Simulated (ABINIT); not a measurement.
**A GW chain in ABINIT: CuCl (Nantokite)**

Wanted: ground state, empty states, screening and self-energy for CuCl (Nantokite).

Method: PBE and many-body steps on it, plane waves, in ABINIT 10.8.3.

The database entry behind the starting cell differs from later determinations by our own check (0.1 to 0.3 % short, probably kX units), so it need not match the best structure at ambient conditions.

In doubt: a PseudoDojo file used here is known to give poor structures and forces, which bears on pressures, cells, forces and phonons.

### 1. The starting structure

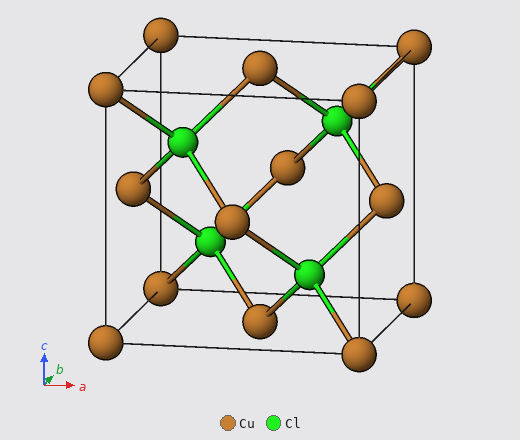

The starting structure, seen slightly off an axis (copper orange, chlorine green). This picture shows the conventional cell, with its axes. Bonds to atoms that aren't drawn are left out. Some periodic images of atoms are drawn too.

The cell and positions come from the Crystallography Open Database and are kept as given unless a step says otherwise.

### 2. Ground state

This step: ABINIT 10.8.3; DFT, PBE, plane waves, norm-conserving pseudopotentials.

The ground-state density comes first.

Contents of run.abi:

```
acell 3*1.0 Angstrom
rprim 
  -0.000000000000 2.702850000000 2.702850000000
  2.702850000000 -0.000000000000 2.702850000000
  2.702850000000 2.702850000000 -0.000000000000
ntypat 2
znucl 29 17
natom 2
typat 1 2
xred 
  0.000000000000 0.000000000000 0.000000000000
  0.250000000000 0.250000000000 0.250000000000
pp_dirpath "pseudos"
pseudos "Cu.upf, Cl.upf"
ecut 42
ngkpt 6 6 6
nshiftk 1
shiftk 0 0 0
kptopt 1
chksymbreak 0
nband 18
occopt 1
tolvrs 1e-10
nstep 60
prtwf 0
optforces 0
optstress 0
indata_prefix "in"
outdata_prefix "out"
tmpdata_prefix "tmp"
```

Command:

```console
> OMP_NUM_THREADS=1 mpirun -n 4 abinit run.abi > log
```

Numbers of over 12 decimals in the logs are rounded to 6 here.

Output:

```text
.Version 10.8.3 of ABINIT. v10.8.2 released Aug 2026.

 Symmetries : space group F-4 3 m (#216); Bravais cF (face-center cubic)
================================================================================
 Values of the parameters that define the memory need of the present run
     intxc =       0    ionmov =       0      iscf =       7    lmnmax =       6
     lnmax =       6     mgfft =      45  mpssoang =       3    mqgrid =    3001
     natom =       2  nloc_mem =       1    nspden =       1   nspinor =       1
    nsppol =       1      nsym =      24    n1xccc =    2501    ntypat =       2
    occopt =       1   xclevel =       2
-    mband =          18        mffmem =           1         mkmem =           4
       mpw =        3486          nfft =       91125          nkpt =          16
================================================================================
  Rough estimation (10% accuracy) of disk space for files :
================================================================================

--------------------------------------------------------------------------------
------------- Echo of variables that govern the present computation ------------
--------------------------------------------------------------------------------
 -outvars: echo values of preprocessed input variables --------
            acell      1.8897261259E+00  1.8897261259E+00  1.8897261259E+00 Bohr

      chksymbreak           0
             ecut      4.20000000E+01 Hartree
-          fftalg         312

              ixc     -101130
              kpt      0.00000000E+00  0.00000000E+00  0.00000000E+00
                       1.66666667E-01  0.00000000E+00  0.00000000E+00
                       3.33333333E-01  0.00000000E+00  0.00000000E+00
                       5.00000000E-01  0.00000000E+00  0.00000000E+00
                       1.66666667E-01  1.66666667E-01  0.00000000E+00
                       3.33333333E-01  1.66666667E-01  0.00000000E+00
                       5.00000000E-01  1.66666667E-01  0.00000000E+00
                      -3.33333333E-01  1.66666667E-01  0.00000000E+00
                      -1.66666667E-01  1.66666667E-01  0.00000000E+00
   [... 5 further rows ...]
                      -3.33333333E-01  3.33333333E-01  1.66666667E-01
                      -3.33333333E-01  5.00000000E-01  1.66666667E-01
         kptrlatt        6    0    0      0    6    0      0    0    6
          kptrlen      4.33398157E+01
P           mkmem           4
            natom           2
            nband          18
            ngfft          45      45      45
             nkpt          16
            nstep          60
             nsym          24
           ntypat           2
              occ      2.000000  2.000000  2.000000  2.000000  2.000000  2.000000
                       2.000000  2.000000  2.000000  2.000000  2.000000  2.000000
                       2.000000  0.000000  0.000000  0.000000  0.000000  0.000000
        optforces           0
        optstress           0
            prtwf           0
            rprim     -0.0000000000E+00  2.7028500000E+00  2.7028500000E+00
[...]
spgroup         216

           tolvrs      1.00000000E-10

             xred      0.0000000000E+00  0.0000000000E+00  0.0000000000E+00
[...]
znucl       29.00000   17.00000

================================================================================

 chkinp: Checking input parameters for consistency.

================================================================================
== DATASET  1 ==================================================================
-   mpi_nproc: 4, omp_nthreads: 1 (-1 if OMP is not activated)

--- !DatasetInfo
iteration_state: {dtset: 1, }
dimensions: {natom: 2, nkpt: 16, mband: 18, nsppol: 1, nspinor: 1, nspden: 1, mpw: 3486, }
cutoff_energies: {ecut:  42.0, pawecutdg:  -1.0, }
electrons: {nelect:   2.60000000E+01, charge:   0.00000000E+00, occopt:   1.00000000E+00, tsmear:   1.00000000E-02, }

 Real(R)+Recip(G) space primitive vectors, cartesian coordinates (Bohr,Bohr^-1):
 R(1)=  0.0000000  5.1076463  5.1076463  G(1)= -0.0978924  0.0978924  0.0978924
 R(2)=  5.1076463  0.0000000  5.1076463  G(2)=  0.0978924 -0.0978924  0.0978924
 R(3)=  5.1076463  5.1076463  0.0000000  G(3)=  0.0978924  0.0978924 -0.0978924
 Unit cell volume ucvol=  2.6649707E+02 bohr^3
 Angles (23,13,12)=  6.00000000E+01  6.00000000E+01  6.00000000E+01 degrees

 getcut: wavevector=  0.0000  0.0000  0.0000  ngfft=  45  45  45
         ecut(hartree)=     42.000   => boxcut(ratio)=   2.08798

--- Pseudopotential description ------------------------------------------------
- Cu Generated using ONCVPSP code by D. R. Hamann
- 29.00000  19.00000  171031                  znucl, zion, pspdat
12 -101130 2 -1 1492                          pspcod,pspxc,lmax,lloc,mmax
     nproj     2     2     2
  pspatm : epsatm=   21.66068635
         --- l  ekb(1:nproj) -->
[...]
pspatm: atomic psp has been read  and splines computed

- Cl Generated using ONCVPSP code by D. R. Hamann
- 17.00000   7.00000  171031                  znucl, zion, pspdat
12 -101130 2 -1 1028                          pspcod,pspxc,lmax,lloc,mmax
     nproj     2     2     2
  pspatm : epsatm=    9.12776517
         --- l  ekb(1:nproj) -->
[...]
2   -2.938609   -0.805455
 pspatm: atomic psp has been read  and splines computed

   8.00499739E+02                                ecore*ucvol(ha*bohr**3)
--------------------------------------------------------------------------------

_setup2: Arith. and geom. avg. npw (full set) are    3466.282    3466.259

================================================================================

--- !BeginCycle
iteration_state: {dtset: 1, }
solver: {iscf: 7, nstep: 60, nline: 4, wfoptalg: 0, }
tolerances: {tolvrs: 1.00E-10, }

     iter   Etot(hartree)      deltaE(h)  residm     vres2
 ETOT  1  -203.87286827091    -2.039E+02 3.086E-01 6.915E+03
 ETOT  2  -203.92873671875    -5.587E-02 2.587E-01 1.535E+04
 ETOT  3  -205.72974620030    -1.801E+00 1.786E-02 2.329E+03
 ETOT  4  -205.91108194530    -1.813E-01 2.005E-03 9.300E+02
 ETOT  5  -206.00622512568    -9.514E-02 1.565E-02 2.128E+02
 ETOT  6  -206.02973589061    -2.351E-02 9.535E-04 4.989E+01
 ETOT  7  -206.03329322348    -3.557E-03 3.154E-04 2.355E+01
 ETOT  8  -206.03686659539    -3.573E-03 7.268E-05 9.870E-02
 ETOT  9  -206.03672928123     1.373E-04 1.067E-05 9.924E-01
 ETOT 10  -206.03688190007    -1.526E-04 3.153E-06 8.213E-05
 ETOT 11  -206.03688200378    -1.037E-07 1.273E-06 5.101E-05
 ETOT 12  -206.03688201360    -9.814E-09 1.122E-07 2.320E-05
 ETOT 13  -206.03688201662    -3.018E-09 8.778E-08 4.376E-06
 ETOT 14  -206.03688201738    -7.635E-10 6.790E-09 2.339E-08
 ETOT 15  -206.03688201740    -1.901E-11 7.589E-09 7.406E-10
 ETOT 16  -206.03688201738     1.273E-11 6.613E-10 1.165E-11

 At SCF step   16       vres2   =  1.17E-11 < tolvrs=  1.00E-10 =>converged.

--- !ResultsGS
iteration_state: {dtset: 1, }
comment   : Summary of ground state results
lattice_vectors:
- [ -0.0000000,   5.1076463,   5.1076463, ]
- [  5.1076463,  -0.0000000,   5.1076463, ]
- [  5.1076463,   5.1076463,  -0.0000000, ]
lattice_lengths: [   7.22330,    7.22330,    7.22330, ]
lattice_angles: [ 60.000,  60.000,  60.000, ] # degrees, (23, 13, 12)
lattice_volume:   2.6649707E+02
convergence: {deltae:  1.273E-11, res2:  1.165E-11, residm:  6.613E-10, diffor:  0.000E+00, }
etotal    :  -2.06036882E+02
entropy   :   0.00000000E+00
fermie    :   1.64529028E-01
cartesian_stress_tensor: null
pressure_GPa: null
xred      :
- [  0.0000E+00,   0.0000E+00,   0.0000E+00, Cu]
- [  2.5000E-01,   2.5000E-01,   2.5000E-01, Cl]
cartesian_forces: null
force_length_stats: {min: null, max: null, mean: null, }

 Integrated electronic density in atomic spheres:
 ------------------------------------------------
 Atom  Sphere_radius  Integrated_density
    1        2.00000         17.37334584
    2        2.00000          5.07202208
================================================================================

 ----iterations are completed or convergence reached----

 Mean square residual over all n,k,spin=   56.238E-13; max=  66.131E-11
 reduced coordinates (array xred) for    2 atoms
       0.000000000000      0.000000000000      0.000000000000
       0.250000000000      0.250000000000      0.250000000000
 rms dE/dt=  0.0000E+00; max dE/dt=  0.0000E+00; dE/dt below (all hartree)
    1       0.000000000000      0.000000000000      0.000000000000
    2       0.000000000000      0.000000000000      0.000000000000

 cartesian coordinates (angstrom) at end:
    1      0.000000     0.000000     0.000000
    2      1.351425     1.351425     1.351425
 length scales=  1.889726125908  1.889726125908  1.889726125908 bohr
              =  1.000000000000  1.000000000000  1.000000000000 angstroms
 prteigrs : about to open file out_EIG
 Fermi (or HOMO) energy (hartree) =   0.16453   Average Vxc (hartree)=  -0.35642
 Eigenvalues (hartree) for nkpt=  16  k points:
 kpt#   1, nband= 18, wtk=  0.00463, kpt=  0.0000  0.0000  0.0000 (reduced coord)
  -3.91791   -2.35378   -2.35378   -2.35378   -0.46254   -0.01775   -0.01775   -0.01775
   0.10957    0.10957    0.16453    0.16453    0.16453    0.18413    0.40858    0.40858
   0.40858    0.58409
 prteigrs : prtvol=0 or 1, do not print more k-points.

--- !EnergyTerms
iteration_state     : {dtset: 1, }
comment             : Components of total free energy in Hartree
kinetic             :  9.32839703390813E+01
hartree             :  8.50145022473199E+01
xc                  : -2.78760114763327E+01
Ewald energy        : -1.02449754353973E+02
psp_core            :  3.00378444681728E+00
local_psp           : -2.25469411414557E+02
non_local_psp       : -3.15439618057401E+01
total_energy        : -2.06036882017385E+02
total_energy_eV     : -5.60654917749268E+03
band_energy         : -2.18463691064651E+01

== END DATASET(S) ==============================================================
================================================================================

 -outvars: echo values of variables after computation  --------
           etotal     -2.0603688202E+02
            nband          18
             nkpt          16
          spgroup         216
 [... the other variables as echoed above ...]

 Calculation completed.
```

Elapsed: 15 s, on 4 MPI ranks of Arm Neoverse V2, shared host; peak memory 0.35 GiB.

This step gave:

| Property | Result |
| --- | --- |
| total energy | -5606.5492 eV |
| gap | 0.5333 eV |
| k of the valence top | 0, 0, 0 |
| k of the conduction bottom | 0, 0, 0 |
| least direct gap | 0.5333 eV |

The gap is direct, at Γ.

(Part 1 of 3 ends here.)

[Paths, hosts, dates, memory and timing lines, banners, echoed tables and standing remarks are left out of the program output.]

[Logs are printed without paths, hosts, clocks, repeated set-up lines and the standing remarks that a program may print on its own settings, such as how far it seeks lower states.]

[Runs of the session that timed out or met a known fault of the program may be left out.]

[Hosts, paths, dates, database ids (printed as entryN), source tags and the programs' standing remarks are cut or masked in the printed files.]

[G0W0 gaps are taken among the corrected bands and points alone; a level outside them can change the order at an edge.]

[Where the unnamed code stands beside ABINIT at settings called matched, ABINIT's density can come from a denser mesh and the files from another edition; pairs whose starting gaps differed by over 0.03 eV were left out, so agreement reads better than it is.]
